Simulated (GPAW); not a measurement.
# NaYS₂: electron bands

NaYS₂, trigonal, space group R3̄m (No. 166), a = 3.960 Å and c = 19.867 Å. The bands below were computed with LDA in GPAW (a plane-wave cutoff of 450 eV). Dots are the computed points. Zero is the top of the valence band.

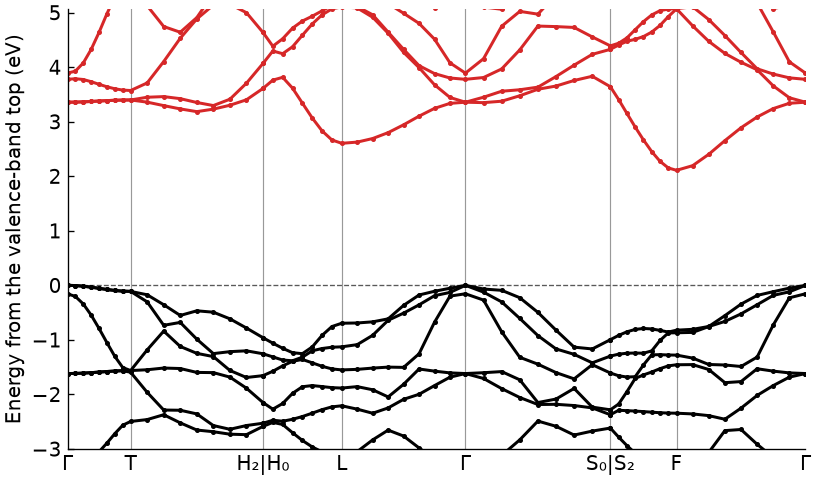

## Read from the plot

1. Where on the path does the valence band peak?
2. Where does the lowest empty state lie?
3. Is the gap on this path direct, and how large is it?

## Answers

1. At Γ.
2. At F.
3. Indirect, 2.11 eV; the smallest vertical gap is 2.93 eV.

Gaps from LDA tend to fall short of measured ones, often by a third or more.

Wall times in the study that this comes from, which may hold more runs than are used here (GPAW, LDA, NaYS2, 4 atoms, cutoff 450 eV), all on 4 MPI ranks of Arm Neoverse V1, shared host:

| run | k-mesh | wall time |
| --- | --- | --- |
| SCF | 8×8×8 | 38 s |
| bands | – | 31 s |

Each time is that of one step. Some steps read the files of earlier runs, which need not all be listed here.
